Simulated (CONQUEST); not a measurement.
## GaP: band-structure run

System: GaP (F-43m, 4 atoms in the cell).
Method: Kohn-Sham DFT of a periodic cell, PBEsol, PseudoDojo NC LDA, spin-polarised (CONQUEST 1.3).

The structure derives from an entry of the Crystallography Open Database.

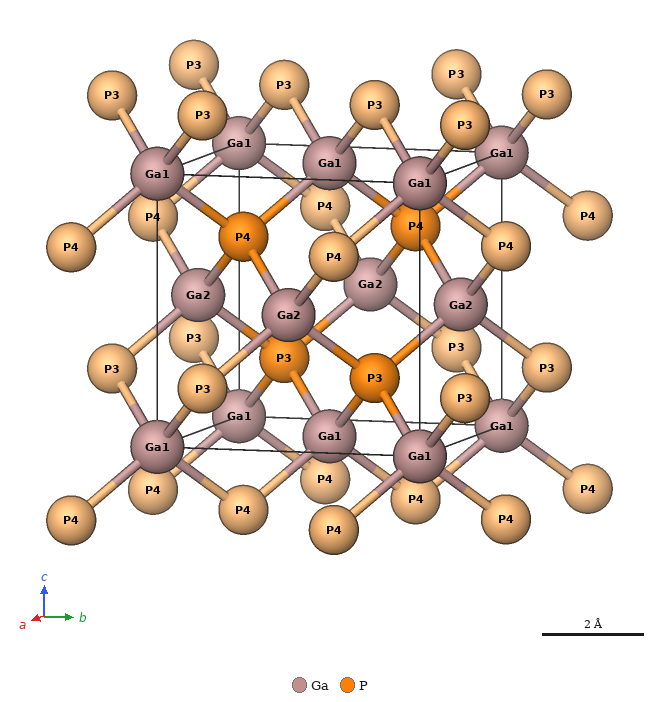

*The input geometry (ball-and-stick view of the cell 2 times as large as that of the calculation, set on its symmetry axes, seen slightly off an axis; neighbours outside the cell are drawn fainter; atoms are numbered from 1 in the order of the input).*

Near neighbours in the crystal (not all of them lie inside the picture): Ga has 4 P at 2.36 Å; P has 4 Ga at 2.36 Å.

### Input file
```
IO.Title GaP
IO.Coordinates coords.dat
IO.FractionalAtomicCoords F
IO.Iprint 2
IO.Iprint_init 1
General.NumberOfSpecies 2
General.PseudopotentialType hamann
General.DistanceUnits A
General.FunctionalType -116133
General.DifferentFunctional T
AtomMove.TypeOfRun static
AtomMove.FullStress T
Grid.GridCutoff 30
DM.SolutionMethod diagon
Diag.MPMesh F
Diag.kT 0.00183747
minE.SCTolerance 1e-6
SC.MaxIters 100
Spin.SpinPolarised T
Spin.FixSpin F
SC.LinearMixingFactor 0.3
SC.MaxPulay 8
General.NeutralAtom F
General.NeutralAtomProjector T
SC.AbsResidual T
minE.SelfConsistent F
General.LoadRho T
Diag.KspaceLines T
Diag.NumKptLines 9
Diag.NumKpts 8
IO.writeDOS T
%block ChemicalSpeciesLabel
1 69.720 Ga
2 30.970 P
%endblock
%block Diag.KpointLines
0.000000 0.000000 0.000000
0.000000 0.500000 0.000000
0.000000 0.500000 0.000000
0.500000 0.500000 0.000000
0.500000 0.500000 0.000000
0.000000 0.000000 0.000000
0.000000 0.000000 0.000000
0.000000 0.000000 0.500000
0.000000 0.000000 0.500000
0.000000 0.500000 0.500000
0.000000 0.500000 0.500000
0.500000 0.500000 0.500000
0.500000 0.500000 0.500000
0.000000 0.000000 0.500000
0.000000 0.500000 0.000000
0.000000 0.500000 0.500000
0.500000 0.500000 0.000000
0.500000 0.500000 0.500000
%endblock
```

Run on 1 thread of Intel Xeon (Sapphire Rapids), 64 GiB of memory available, shared host.

Launched with:
```bash
Conquest (self-consistent run, then this one in the same folder)
```

### Log
```
Simulation cell dimensions:     3.8541 A  x     3.8541 A  x     5.4505 A

      Atomic coordinates (A )
         Atom         X         Y         Z  Species
            1    0.0000    0.0000    0.0000        1
            2    3.6416    3.6416    5.1500        1
            3    0.0000    3.6416    2.5750        2
            4    3.6416    0.0000    7.7250        2
    Using
        This calculation includes non-local pseudopotentials,
         with a maximum core radius of      7.96143864

    Job title: GaP
    Job to be run: static calculation

    Ground state search:
      Support functions represented with PAO basis
      1:1 PAO to SF mapping
      Spin-polarised electrons; population difference free
      Solving for the K matrix using diagonalisation
      Using Fermi-Dirac smearing

    Integration grid size:     20 x   20 x   32

    Integration grid spacing:  0.193 A  x 0.193 A  x 0.170 A

    Number of species:  2
    --------------------------------------------------------
    |   #  mass (au)  Charge (e)  SF Rad (A )  NSF  Label  |
    --------------------------------------------------------
    |   1     69.720      13.000        4.432   18  Ga     |
    |   2     30.970       5.000        3.854   13  P      |
    --------------------------------------------------------

    LibXC version:  6. 2. 2
    Using the GGA functional Perdew, Burke & Ernzerhof SOL
    Using the GGA functional Perdew, Burke & Ernzerhof SOL

           radial cut-off to be used is taken to be max PAO cut-off radius for this species:    7.961439

           greatest ang. mom. for making density from PAOs:  2

           radial cut-off to be used is taken to be max PAO cut-off radius for this species:    6.725484

           greatest ang. mom. for making density from PAOs:  2
    Minimum blocs/proc is      200. Maximum blocs/proc is      200

         edge lengths of orthorhombic supercell:    7.283166    7.283166   10.299952 a.u.

         set_ewald: cartesian components of real-cell primitive translations vectors:

         vector no:  1:    7.283166    0.000000    0.000000
         vector no:  2:    0.000000    7.283166    0.000000
         vector no:  3:    0.000000    0.000000   10.299952

         volume of real-space cell:         546.355901

         const_zeta_0:  0.142859067326E+01 const_zeta_1:  0.285718134653E+01
         const_phi_0:  0.515213064547E+01 const_phi_1:  0.515213064547E+01
         total charge:  0.360000000000E+02 mean-square charge:  0.970000000000E+02
         mean number density:  0.732123510265E-02 mean interparticle distance:  0.319479021635E+01

         cartesian components of reciprocal-space primitive vectors:

         basis vector no:  1:    0.862700    0.000000    0.000000
         basis vector no:  2:    0.000000    0.862700    0.000000
         basis vector no:  3:    0.000000    0.000000    0.610021

         radius of sphere inscribed in real-space cell:    3.641583

         no. of atoms in cell:    4

         lower bound on inter-particle separation:    3.641583

         run_mode:  0
 Ewald gamma:  0.746195761410E-01
 Ewald real_space cutoff distance:  0.188608159993E+02
 Ewald recip-space cutoff wavevector:  0.281477219108E+01

         set_ewald: Ewald Gaussian self-energy: -0.597975207448E+02 Ewald net-charge energy: -0.499340121683E+02

         integer limits for recip-space covering set:    3    3    4

         nos of partitions in cell edges:    2    2    2

         partition cell vectors:

         partition cell vector no:    1       3.641583    0.000000    0.000000
         partition cell vector no:    2       0.000000    3.641583    0.000000
         partition cell vector no:    3       0.000000    0.000000    5.149976

         diameter of sphere circumscribed round partition cell:    7.283166

        +++ ng_cover:      1960
        +++ ncoverx, y, z:      14      14      10
        +++ nspanlx, y, z:       6       6       4
        +++ nx_origin, y, z:       1       1       1
    set_atom_dens: In set_atomic_density, electrons (spin=1):      18.000000000000
    set_atom_dens: In set_atomic_density, electrons (spin=2):      18.000000000000
 matrix_size & matrix_size_padH =           62          62

         ++++++ Ewald real-space energy:  0.116512917706E+02

         Ewald total energy: -0.964776238420E+02
          Harris-Foulkes Energy            :      -166.890340758672579 Ha
          (TS=0 as O(N) or entropic contribution is negligible)
          DFT Total Energy                 :      -166.825037520928163 Ha
          Total number of electrons        :        36.000030723075639
          Number of electrons spin up      :        18.000015361537820
          Number of electrons spin down    :        18.000015361537820
          Spin polarisation (NeUP - NeDN)  :         0.000000000000000
      | Number of electrons (u/d)=        18.000015       18.000015
      |* band energy as 2Tr[K.H] =       -35.498456749531890 Ha
      |  ion-ion energy          =       -96.477623841963151 Ha
      |  Ha correction           =       -52.228955291667077 Ha
      |  XC correction           =       -14.155166243804331 Ha
      |* Harris-Foulkes energy   =      -166.890340758672579 Ha
      |* DFT total energy        =      -166.825037520928163 Ha
      |  estimated accuracy      =        -0.065303237744416 Ha
    get_E_and_F: Change in energy during last step of electronic optimisation:  0.00000E+00

    BIBLIOGRAPHY: Please consider citing the following references in the conquest.bib file

    CONQUEST:         Bowler2002pt, Miyazaki2004, Nakata2020
    Basis:            Bowler2019
    DM:               Bowler:2006xr
    Pseudopotentials: Hamann2013, Bowler2019
    XC references from LibXC:

    Warnings written to file Conquest_warnings; please check
```

### File coords.dat
```
    3.8540855110     0.0000000000     0.0000000000
    0.0000000000     3.8540855110     0.0000000000
    0.0000000000     0.0000000000     5.4505000000
4
  0.0000000000   0.0000000000   0.0000000000 1 T T T
  1.9270427555   1.9270427555   2.7252500000 1 T T T
  0.0000000000   1.9270427555   1.3626250000 2 T T T
  1.9270427555   0.0000000000   4.0878750000 2 T T T
```

### Results in brief

```json
{"quantity": "outcome", "value": "converged"}
{"quantity": "space group (tolerance 0.01 Å)", "value": "F-43m (216)"}
{"quantity": "electrons treated", "value": "36"}
{"quantity": "Fermi energy of the self-consistent step", "value": "−15.374 eV"}
{"quantity": "gap on the band path", "value": "1.44 eV"}
{"quantity": "net moment of the cell", "value": "0.00 μB"}
{"quantity": "wall time", "value": "7.6 s"}
{"quantity": "peak memory", "value": "0.19 GiB"}
```

### Remarks

Settings chosen away from the usual ones: General.NeutralAtom set to F; General.NeutralAtomProjector set to T; SC.AbsResidual set to T. The settings depart from the standard set-up of this series, which can bear on the numbers. Further notes kept with the run: read_and_write: Functional in input file differs to pseudopotential but proceeding: -116133 -1012. Points of doubt noted for this run: output prints bohr positions as angstrom; potential of other functional.
